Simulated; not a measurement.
# How λ of Ta changes with the meshes

Ta (space group Im3̄m, No. 229); a = 3.316 Å. Computed with PBE. λ is the coupling constant of electrons and phonons, and the mesh of the coupling is the one on which the scattering of electrons was summed.

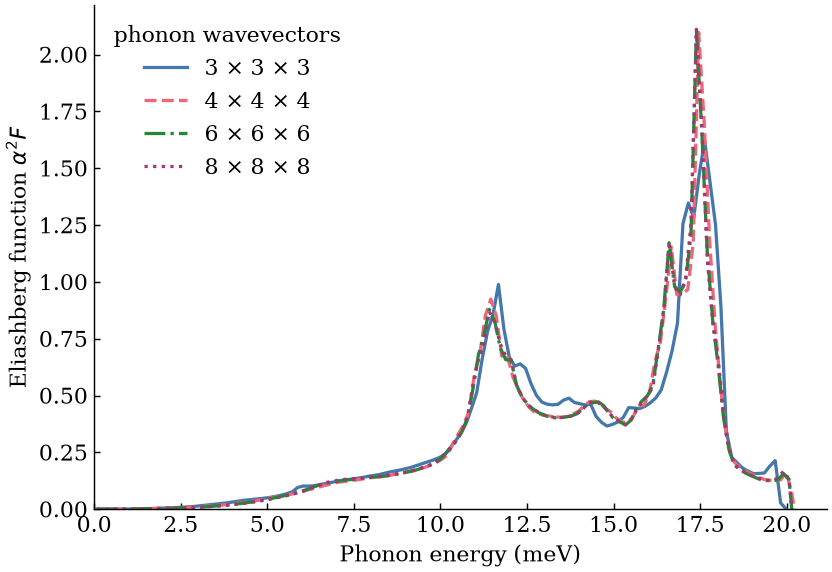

| phonon wavevectors | k-points | mesh of the coupling | λ | resistivity at 300 K (μΩ cm) |
| --- | --- | --- | --- | --- |
| 3 × 3 × 3 | 9 × 9 × 9 | 16 × 16 × 16 | 0.975 | 14.1 |
| 4 × 4 × 4 | 12 × 12 × 12 | 20 × 20 × 20 | 0.941 | 13.7 |
| 6 × 6 × 6 | 24 × 24 × 24 | 32 × 32 × 32 | 0.933 | 13.5 |
| 8 × 8 × 8 | 24 × 24 × 24 | 44 × 44 × 44 | 0.935 | 13.4 |

From the coarsest to the finest set of meshes λ goes from 0.975 to 0.935; the last step changes it by 0.2 %. The table tells which of the meshes change from run to run. How far the last value still is from that of endlessly fine meshes can't be read off these runs.

Spin–orbit coupling is left out; with Ta in the crystal it can change these values noticeably.

Measured cost of the runs behind these results (DFPT phonons and electron-phonon coupling, PBE, Ta, 1 atom, cutoff 420 eV), all on 1 × NVIDIA GB200 (shared by up to 2 runs) with 16 threads of Arm Neoverse V2, shared host:

| k-mesh | q-mesh | dense mesh | wall time |
| --- | --- | --- | --- |
| 9×9×9 | 3×3×3 | 16×16×16 | 17 s |
| 12×12×12 | 4×4×4 | 20×20×20 | 30 s |
| 24×24×24 | 6×6×6 | 32×32×32 | 2.6 min |
| 24×24×24 | 8×8×8 | 44×44×44 | 9 min |
